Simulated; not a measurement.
# GaAs (F-43m): converging a phonon calculation

Wanted: convergence of the phonons of GaAs (F-43m) against cost.

Calculated with an electronic-structure code; DFT PBE, scalar-relativistic, plane waves, PAW.

**1. Starting point**

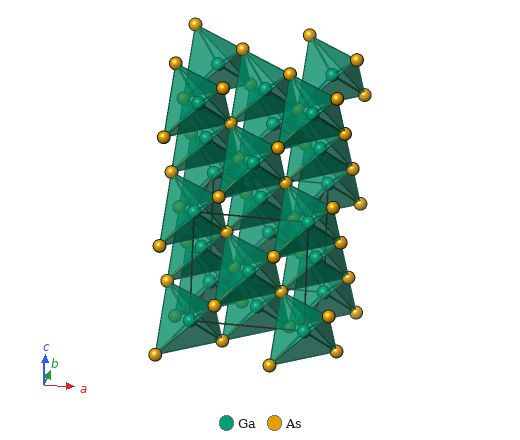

Start, viewed slightly off an axis; gallium teal, arsenic orange. 1×1×2 cells are drawn. This picture shows the conventional cell, with its axes. Some periodic images of atoms are drawn too.

**2. Relaxing to small forces for the phonons**

Phonons need a cell at rest on their own settings, so the relaxation is repeated with tight tolerances on forces and stress on the k mesh and occupations of the first response run.

input.yaml

```yaml
crystal:
  lattice:
    - [0.0, 2.8726922801, 2.8726922801]
    - [2.8726922801, 0.0, 2.8726922801]
    - [2.8726922801, 2.8726922801, 0.0]
  atoms:
    - { symbol: Ga, position: [0.0, 0.0, 0.0] }
    - { symbol: As, position: [0.25, 0.25, 0.25] }
kpoints:
  mp_grid: { grid: [12, 12, 12] }
hamiltonian:
  xc: pbe
scf:
  occupations: { method: gaussian, width: 0.02 }
output:
  forces: true
  stress: true
  eigenvalues: true
relax:
  adjacent_minimum: "off"
  f_tol: 0.001
  max_steps: 60
  cell: { stress_tol: 0.01 }
```

Command:

```console
$ dft run input.yaml --threads 4 --pin off --max-ram 7168MiB --backend cpu --events-out ev --progress --plain --runs-dir out
```

Numbers of over 12 decimals in the logs are rounded to 6 here.

The log of the run:

```text
Engine: dft, aarch64-unknown-linux-gnu
Pseudopotentials: kind: paw
Pseudopotential: Ga, paw, valence charge 13, recommended cutoff 420 eV (normal), Ga.paw
Pseudopotential: As, paw, valence charge 15, recommended cutoff 420 eV (normal), As.paw
Functional definition: PBE
  parameter kappa = 0.804
  parameter beta = 0.066725
  exchange = pbe_x(kappa = kappa, mu = beta*pi^2/3)
[...]
--- Relaxed structure (1 steps of the walk, 1 accepted, 1 SCFs on fresh bases) ---
  F+E_penalty+E_count = -8639.86063784 eV   max|allowed force component| = 1.110e-16 eV/Å   (the final SCF, on the basis selected at the relaxed cell)
  cell:  # Å, volume = 47.4130 Å³
    - [0.0, 2.8726922801, 2.8726922801]
    - [2.8726922801, 0.0, 2.8726922801]
    - [2.8726922801, 2.8726922801, 0.0]
  atoms:
    - { symbol: Ga, position: [0.0, 0.0, 0.0] }
    - { symbol: As, position: [0.25, 0.25, 0.25] }
[key lines of the parts left out:]
SCF converged after 6 iterations
Free energy (F): -8639.860638 eV
Fermi energy:    7.623328 eV
P = ⅓ Tr σ = 0.0023 GPa (0.023 kbar)
```

The job ended after 3.7 s (4 threads of Arm Neoverse V1, shared host; peak memory 0.42 GiB; 13 s of CPU time).

Little changed from the start: no atom moved by 0.005 Å and no cell edge by 0.1 %.

Numbers from this step:

```yaml
pressure: 0.002283 GPa
gap_on_the_k_mesh: 0.1607 eV
volume_per_atom: 23.71 Å³
direct_gap_on_mesh: 0.1607 eV
```

The forces vanish by symmetry and the pressure is 0.002 GPa, within the tolerances set. The cell now holds 23.71 Å³/atom.

**3. Phonons on a q mesh**

Stability and thermal properties need the whole zone. Linear response on a 4×4×4 q mesh gives force constants as far as a supercell of that size would.

input.yaml, the sections that differ from step 2:

```yaml
output:
  eigenvalues: true
phonons:
  method: dfpt
  qmesh: [4, 4, 4]
  temperatures: { t_max: 1000, t_step: 50 }
  qpath:
    path:
      - [[0.0, 0.0, 0.0], [-0.5, -0.5, 0.0], [-0.375, -0.375, 0.25]]
      - [[-0.375, 0.0, 0.375], [0.0, 0.0, 0.0], [0.0, 0.0, 0.5], [-0.5, -0.25, 0.25], [-0.5, -0.5, 0.0]]
    npoints: 10
# crystal, kpoints, hamiltonian, scf: as in step 2
# relax: removed
```

The log of the run:

```text
Warning: phonons: the dynamical matrix that this run interpolates holds no multipole term above the dipole-dipole one, and a site of this crystal is no centre of inversion, so its interpolated transverse optical and acoustic branches and sound speeds can stay off near Gamma, and the density of states and the thermodynamics with them. What a run solves at a wave vector of phonons.qpoints, Gamma apart, where the deck admits one, is free of this, and under fd what a larger phonons.supercell samples
[...]
Crystal: 2 atoms, lattice volume = 47.413 Å³
Basis set: ecut = 420 eV, 941 PW (Γ), exchange–correlation on 60×60×60 points (8 copies of the dense FFT grid, shifted against one another)
Bands: 18, of which v1, the nominal top of the filled ones, is band 14 counted from 1 (13 counted from 0)
Symmetry: 24 space group operations
k-points: 72 of 1728 (time reversal used)
[...]
SCF iter   1: F=—  HF=-8639.861625 eV  |F-HF|=—  |Δ(HF+E_count)|=         —  Δρ=1.94e-3  dr2=3.12e-3  ethr=1.77e-3  ⟨swp⟩=6.0  Hψ=6006  notcnv=0
[...]
SCF iter   8: F=-8639.860638 eV  HF=-8639.860638 eV  |F-HF|=0.00e0  |Δ(HF+E_count)|=  8.20e-10  Δρ=7.90e-8  dr2=1.62e-12  ethr=1.00e-12  ⟨swp⟩=4.0  Hψ=6147  notcnv=0
SCF 1 converged in 8 iterations: F = -8639.860638 eV  dr2 = 1.62e-12
[...]
SCF iter   5: F=-8639.860638 eV  HF=-8639.860638 eV  |F-HF|=7.28e-12  |Δ(HF+E_count)|=  7.28e-12  Δρ=1.09e-7  dr2=2.71e-12  ethr=1.00e-12  ⟨swp⟩=3.0  Hψ=3230  notcnv=0
SCF 2 converged in 5 iterations: F = -8639.860638 eV  dr2 = 2.71e-12
k-points: 280 of 1728 (irreducible under 4 space group operations, time reversal used)
[...]
SCF iter   3: F=-8639.860638 eV  HF=-8639.860638 eV  |F-HF|=6.00e-11  |Δ(HF+E_count)|=  1.13e-10  Δρ=4.21e-7  dr2=4.12e-11  ethr=1.00e-12  ⟨swp⟩=3.4  Hψ=18729  notcnv=0
SCF 3 converged in 3 iterations: F = -8639.860638 eV  dr2 = 4.12e-11
NSCF: frozen V_eff on 13 k-points
DFPT response loops at Γ: preconditioner auto → none (the input reference at scf.mixing.eps_inf says where Resta's filter doesn't serve); β = 0.50; Broyden in place of MSR1
── the response to a field inside a basis, on 14×14×14 k-points: an SCF that follows is theirs, and a resumed run solves both again ──
Bands: 15, of which v1, the nominal top of the filled ones, is band 14 counted from 1 (13 counted from 0)
k-points: 280
[...]
Eigensolver: Dense (280 Hₖ)
SCF iter   1: F=—  HF=-8639.859175 eV  |F-HF|=—  |Δ(HF+E_count)|=         —  Δρ=1.67e-4  dr2=6.29e-6  ethr=1.00e-1
[...]
SCF iter   4: F=-8639.859173 eV  HF=-8639.859173 eV  |F-HF|=2.17e-8  |Δ(HF+E_count)|=   3.48e-7  Δρ=7.20e-6  dr2=2.06e-8  ethr=6.33e-10
SCF 1 converged in 4 iterations: F = -8639.859173 eV  dr2 = 2.06e-8
[...]
DFPT response loops at q = (0, 0, 0.25) (fractional): preconditioner auto → Resta (q_TF=auto, 2.499 Å⁻¹)  ε∞=19.3 (no band partly filled); β = 1.00, the filter's whole step (`scf.mixing.beta` (0.50) is not read by the response loops at its default; to damp them type it under 1.00, their step now; it binds the ground state too); Broyden in place of MSR1
[...]
SCF converged after 8 iterations
Free energy (F): -8639.860638 eV
[...]
Internal energy: -8639.860638 eV  (E = F + TS)
E sigma→0 (E₀):  -8639.860638 eV
Fermi energy:    7.623329 eV
[...]
--- Band table (eV; the first three rows and the last of 72) ---
  k-point 0: bands = [... 10 lower, -4.8500, 7.5416, 7.5416, 7.5416, 7.7024, 11.2677, 11.2677, 11.2677]
  k-point 1: bands = [... 10 lower, -4.7738, 6.2606, 7.4371, 7.4371, 8.6518, 11.3930, 11.4256, 11.4256]
  k-point 2: bands = [... 10 lower, -4.5521, 4.8413, 7.1891, 7.1891, 8.9802, 11.7833, 11.7833, 12.0815]
  k-point 71: bands = [... 10 lower, -2.5098, 1.1182, 4.2328, 4.4243, 11.9389, 12.2398, 12.8030, 13.5694]
--- Phonons (Γ-DFPT): 2 representative perturbations + reference (Σ response iterations 6) ---
  ASR residual: 6.841e-6 → 0.000e0 eV/Å²; symmetrization residual: 1.325e-5 eV/Å²
  ASR residual per site (eV/Å²): 5.70e-6 6.84e-6
  Γ frequencies (cm⁻¹): 0.00 0.00 0.00 251.87 251.87 251.87
  Unit cell's response to a homogeneous field: 3 representative field directions (Σ response iterations 15)
  ε∞ (high-frequency dielectric tensor):
       15.878797     0.000000    -0.000000
        0.000000    15.878797     0.000000
       -0.000000     0.000000    15.878797
  ε⁰ (static dielectric tensor): not given — the deck does not say what the cell's rigid motions are, and on a molecule in a box or a wire the rigid rotations would enter the sum over the modes at Γ. For a crystal or a slab, whose only rigid motions are the translations, set phonons.rigid_motions: translations.
  Born effective charges Z* (e; rows j = field, columns β = displacement):
    site 0:
         2.21397   -0.00000    0.00000
         0.00000    2.21397   -0.00000
        -0.00000    0.00000    2.21397
    site 1:
        -2.21397    0.00000   -0.00000
        -0.00000   -2.21397    0.00000
         0.00000   -0.00000   -2.21397
  Z* charge neutrality: 3.986e-4 e pre-enforcement
  solved inside a basis spanned on the 12×12×12 k-mesh, on 14×14×14 k-points transformed towards the longest dipole: ε∞ is read to err by 4.5e-2, Z* by 1.6e-2 e; Z* is corrected for what the basis lacks
  optical modes at Γ without the LO–TO term, one row a degenerate level:
      ω (cm⁻¹)  modes    IR ((D/Å)²/amu)
        251.87      3             9.3939
  optical modes at Γ + LO–TO along q̂ = [1.0000, 0.0000, 0.0000]:
      ω (cm⁻¹)  modes    IR ((D/Å)²/amu)
        251.87      2             6.2626
        268.90      1             3.1313
  optical modes at Γ + LO–TO along q̂ = [0.0000, 1.0000, 0.0000]:
      ω (cm⁻¹)  modes    IR ((D/Å)²/amu)
        251.87      2             6.2626
        268.90      1             3.1313
  optical modes at Γ + LO–TO along q̂ = [0.0000, 0.0000, 1.0000]:
      ω (cm⁻¹)  modes    IR ((D/Å)²/amu)
        251.87      2             6.2626
        268.90      1             3.1313
--- Phonons (arbitrary-q DFPT): 8 irreducible q on the 4×4×4 mesh ---
  q = [0.0000, 0.0000, 0.0000] (star 1, of the zone-centre solve; hermiticity 3.15e-6, symmetrization 1.15e-12): -0.00 0.00 0.00 251.87 251.87 251.87
  q = [0.0000, 0.0000, 0.2500] (star 8, 2 solved perturbations on 936 of 1728 k-point pairs; hermiticity 1.71e-6, symmetrization 1.13e-12): 49.47 49.47 121.27 245.18 245.18 256.99
[...]
q = [0.0000, 0.2500, 0.2500] (star 6, 4 solved perturbations in 1608 linear systems a pass and spin channel, the states on 510 of 1728 k-point pairs; hermiticity 3.24e-6, symmetrization 9.82e-13): 66.02 66.02 123.39 237.60 237.60 261.12
[...]
sum rule: each row above includes the acoustic sum rule's correction from the zone centre's row sums; it moved no ω² by more than (0.16 cm⁻¹)²
  mesh force constants: q→R imaginary residual 1.79e-18; ASR residual 6.841e-6 → 0.000e0 eV/Å²; symmetrization residual 5.329e-15 eV/Å²
  interpolated dispersion: 63 rows × 6 modes
  density of states and harmonic sums: on the 20×20×20 q-mesh, interpolated from the force constants of a 4×4×4 supercell (with the dipole–dipole term)
  largest difference from the sums on the solved wave vectors: F 1.15e-2 eV, S 1.55e-5 and C_V 4.01e-6 eV/K
  zero-point energy: 0.063342 eV/cell   skipped modes (ω ≤ 0): 3   left out of the sums: 6.25e-5 of the cell's modes: C_V's classical limit lies that fraction below 3 k_B per atom; for a crystal, a wire or a layer, F and S can be off by more, and a phonons.interpolated_qmesh denser along its periods is the remedy for the sampling
```

Wall time 6.5 min (4 threads); peak memory 3.4 GiB.

This step gave:

* sum-rule residual before enforcement: 6.84e-6 eV/Å²
* lowest frequency on the path: 0 cm⁻¹
* point group: -43m
* highest frequency on the path or at a solved wavevector: 268.9 cm⁻¹
* mean frequency: 170.3 cm⁻¹
* Debye temperature (second moment): 345 K
* logarithmic mean frequency: 149.9 cm⁻¹
* highest optical mode at the zone centre (no LO-TO term): 251.9 cm⁻¹
* lowest optical zone-centre mode: 251.9 cm⁻¹
* lowest mode on the q mesh (acoustic modes at Γ apart): 49.47 cm⁻¹
* zero-point energy per atom: 31.67 meV
* heat capacity at 300 K: 23.38 J/(mol atoms K)
* vibrational entropy at 300 K: 33.97 J/(mol atoms K)

Frequencies (cm⁻¹) solved at each irreducible wavevector; negative means imaginary. Frequencies by wavevector, by row:

```
q in reciprocal lattice units  star  mode 1  mode 2  mode 3  mode 4  mode 5  mode 6
                        0 0 0     1       0       0       0   251.9   251.9   251.9
                     0 0 0.25     8    49.5    49.5   121.3   245.2   245.2     257
                     0 0 -0.5     4    59.7    59.7   197.3   219.6   243.2   243.2
                  0 0.25 0.25     6      66      66   123.4   237.6   237.6   261.1
                  0 0.25 -0.5    24    73.1    96.5     168   218.5   235.9   247.6
                 0 0.25 -0.25    12      70      96   150.2   219.6   238.1   252.5
                  0 -0.5 -0.5     3    74.7    74.7   207.3   223.6   234.2   234.2
              0.25 -0.5 -0.25     6    91.8   104.1   184.3   191.8   234.8   246.7
```

Interpolated from a 4×4×4 q mesh, with the LO-TO term (at Γ the limit along the path; where Γ stands inside the path, tables give the limit on arrival). Phonon branches along the path, in cm⁻¹:

```
    point  branch 1  branch 2  branch 3  branch 4  branch 5  branch 6
        Γ         0         0         0       252       252       269
        X        75        75       207       224       234       234
        U        79        96       188       202       234       248
jump to K        79        96       188       202       234       248
        Γ         0         0         0       252       252       269
        L        60        60       197       220       243       243
        W        92       104       184       192       235       247
        X        75        75       207       224       234       234
```

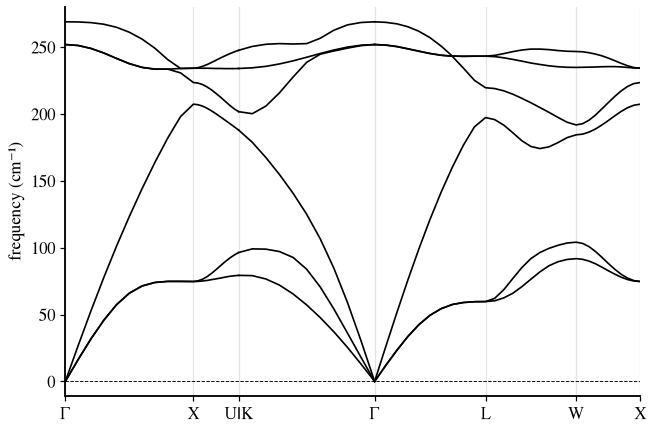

Phonon branches along the path.

Symmetry leaves 8 wavevectors to solve. The lowest mode among them, the acoustic zeros apart, lies at q = (0, 0, 0.25) and is real, 49.5 cm⁻¹.

**4. Another q mesh, q mesh 2×2×2**

The q mesh is changed to 2×2×2, to see how far the force constants must reach.

input.yaml, as its differences from that of step 3:

```diff
@@ -18,3 +18,3 @@
   method: dfpt
-  qmesh: [4, 4, 4]
+  qmesh: [2, 2, 2]
   temperatures: { t_max: 1000, t_step: 50 }
```

The log of the run:

```text
[...]
Crystal: 2 atoms, lattice volume = 47.413 Å³
Basis set: ecut = 420 eV, 941 PW (Γ), exchange–correlation on 60×60×60 points (8 copies of the dense FFT grid, shifted against one another)
Bands: 18, of which v1, the nominal top of the filled ones, is band 14 counted from 1 (13 counted from 0)
Symmetry: 24 space group operations
k-points: 72 of 1728 (time reversal used)
[...]
SCF iter   1: F=—  HF=-8639.861625 eV  |F-HF|=—  |Δ(HF+E_count)|=         —  Δρ=1.94e-3  dr2=3.12e-3  ethr=1.77e-3  ⟨swp⟩=6.0  Hψ=6006  notcnv=0
[...]
SCF iter   8: F=-8639.860638 eV  HF=-8639.860638 eV  |F-HF|=0.00e0  |Δ(HF+E_count)|=  8.20e-10  Δρ=7.90e-8  dr2=1.62e-12  ethr=1.00e-12  ⟨swp⟩=4.0  Hψ=6147  notcnv=0
SCF 1 converged in 8 iterations: F = -8639.860638 eV  dr2 = 1.62e-12
[...]
SCF iter   5: F=-8639.860638 eV  HF=-8639.860638 eV  |F-HF|=7.28e-12  |Δ(HF+E_count)|=  7.28e-12  Δρ=1.09e-7  dr2=2.71e-12  ethr=1.00e-12  ⟨swp⟩=3.0  Hψ=3230  notcnv=0
SCF 2 converged in 5 iterations: F = -8639.860638 eV  dr2 = 2.71e-12
k-points: 280 of 1728 (irreducible under 4 space group operations, time reversal used)
[...]
SCF iter   3: F=-8639.860638 eV  HF=-8639.860638 eV  |F-HF|=6.00e-11  |Δ(HF+E_count)|=  1.13e-10  Δρ=4.21e-7  dr2=4.12e-11  ethr=1.00e-12  ⟨swp⟩=3.4  Hψ=18729  notcnv=0
SCF 3 converged in 3 iterations: F = -8639.860638 eV  dr2 = 4.12e-11
[...]
Bands: 15, of which v1, the nominal top of the filled ones, is band 14 counted from 1 (13 counted from 0)
k-points: 280
[...]
Eigensolver: Dense (280 Hₖ)
SCF iter   1: F=—  HF=-8639.859175 eV  |F-HF|=—  |Δ(HF+E_count)|=         —  Δρ=1.67e-4  dr2=6.29e-6  ethr=1.00e-1
[...]
SCF iter   4: F=-8639.859173 eV  HF=-8639.859173 eV  |F-HF|=2.17e-8  |Δ(HF+E_count)|=   3.48e-7  Δρ=7.20e-6  dr2=2.06e-8  ethr=6.33e-10
SCF 1 converged in 4 iterations: F = -8639.859173 eV  dr2 = 2.06e-8
[...]
SCF converged after 8 iterations
Free energy (F): -8639.860638 eV
[...]
Internal energy: -8639.860638 eV  (E = F + TS)
E sigma→0 (E₀):  -8639.860638 eV
Fermi energy:    7.623329 eV
[...]
--- Band table (eV; the first three rows and the last of 72) ---
  k-point 0: bands = [... 10 lower, -4.8500, 7.5416, 7.5416, 7.5416, 7.7024, 11.2677, 11.2677, 11.2677]
  k-point 1: bands = [... 10 lower, -4.7738, 6.2606, 7.4371, 7.4371, 8.6518, 11.3930, 11.4256, 11.4256]
  k-point 2: bands = [... 10 lower, -4.5521, 4.8413, 7.1891, 7.1891, 8.9802, 11.7833, 11.7833, 12.0815]
  k-point 71: bands = [... 10 lower, -2.5098, 1.1182, 4.2328, 4.4243, 11.9389, 12.2398, 12.8030, 13.5694]
[...]
ASR residual: 6.841e-6 → 0.000e0 eV/Å²; symmetrization residual: 1.325e-5 eV/Å²
  ASR residual per site (eV/Å²): 5.70e-6 6.84e-6
  Γ frequencies (cm⁻¹): 0.00 0.00 0.00 251.87 251.87 251.87
[...]
ε∞ (high-frequency dielectric tensor):
       15.878797     0.000000    -0.000000
        0.000000    15.878797     0.000000
       -0.000000     0.000000    15.878797
[...]
Born effective charges Z* (e; rows j = field, columns β = displacement):
    site 0:
         2.21397   -0.00000    0.00000
         0.00000    2.21397   -0.00000
        -0.00000    0.00000    2.21397
    site 1:
        -2.21397    0.00000   -0.00000
        -0.00000   -2.21397    0.00000
         0.00000   -0.00000   -2.21397
  Z* charge neutrality: 3.986e-4 e pre-enforcement
[...]
optical modes at Γ without the LO–TO term, one row a degenerate level:
      ω (cm⁻¹)  modes    IR ((D/Å)²/amu)
        251.87      3             9.3939
  optical modes at Γ + LO–TO along q̂ = [1.0000, 0.0000, 0.0000]:
      ω (cm⁻¹)  modes    IR ((D/Å)²/amu)
        251.87      2             6.2626
        268.90      1             3.1313
  optical modes at Γ + LO–TO along q̂ = [0.0000, 1.0000, 0.0000]:
      ω (cm⁻¹)  modes    IR ((D/Å)²/amu)
        251.87      2             6.2626
        268.90      1             3.1313
  optical modes at Γ + LO–TO along q̂ = [0.0000, 0.0000, 1.0000]:
      ω (cm⁻¹)  modes    IR ((D/Å)²/amu)
        251.87      2             6.2626
        268.90      1             3.1313
--- Phonons (arbitrary-q DFPT): 3 irreducible q on the 2×2×2 mesh ---
[...]
interpolated dispersion: 63 rows × 6 modes
[...]
```

It took 98 s on 4 threads; peak memory 1.5 GiB.

This step gave:

| Item | Value |
| --- | --- |
| mean frequency | 171.4 cm⁻¹ |
| Debye temperature (second moment) | 349 K |
| logarithmic mean frequency | 148.6 cm⁻¹ |
| lowest mode on the q mesh (acoustic modes at Γ apart) | 59.67 cm⁻¹ |
| zero-point energy per atom | 31.88 meV |
| heat capacity at 300 K | 23.35 J/(mol atoms K) |
| vibrational entropy at 300 K | 34.20 J/(mol atoms K) |

Frequencies (cm⁻¹) solved at each irreducible wavevector; negative means imaginary. Frequencies by wavevector, by row:

```
q in reciprocal lattice units  star  mode 1  mode 2  mode 3  mode 4  mode 5  mode 6
                        0 0 0     1       0       0       0   251.9   251.9   251.9
                     0 0 -0.5     4    59.7    59.7   197.3   219.6   243.2   243.2
                  0 -0.5 -0.5     3    74.7    74.7   207.3   223.6   234.2   234.2
```

Interpolated from a 2×2×2 q mesh, rough between the solved points, with the LO-TO term (at Γ the limit along the path; where Γ stands inside the path, tables give the limit on arrival). The phonon branches at the labelled points (cm⁻¹):

```
    point  branch 1  branch 2  branch 3  branch 4  branch 5  branch 6
        Γ         0         0         0       252       252       269
        X        75        75       207       224       234       234
        U        71       117       192       206       237       245
jump to K        71       117       192       206       237       245
        Γ         0         0         0       252       252       269
        L        60        60       197       220       243       243
        W        92       114       196       196       238       244
        X        75        75       207       224       234       234
```

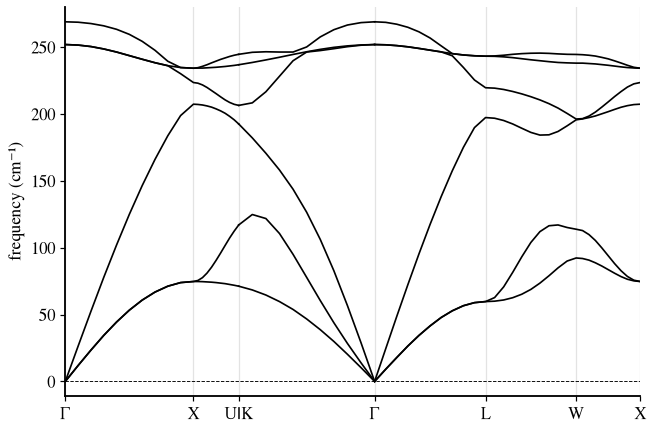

Phonon branches along the path.

The mean frequency is 171.4 cm⁻¹, +1.1 cm⁻¹ against the base run.

On this path the spectrum ends at 269 cm⁻¹ (at Γ). No branch goes imaginary on this path.

(Continued in part 2 of 4.)

[Logs are printed without paths, hosts, clocks, repeated set-up lines and the standing remarks that a program may print on its own settings, such as how far it seeks lower states.]

[Hosts, paths, dates, database ids (printed as entryN), source tags and the programs' standing remarks are cut or masked in the printed files.]
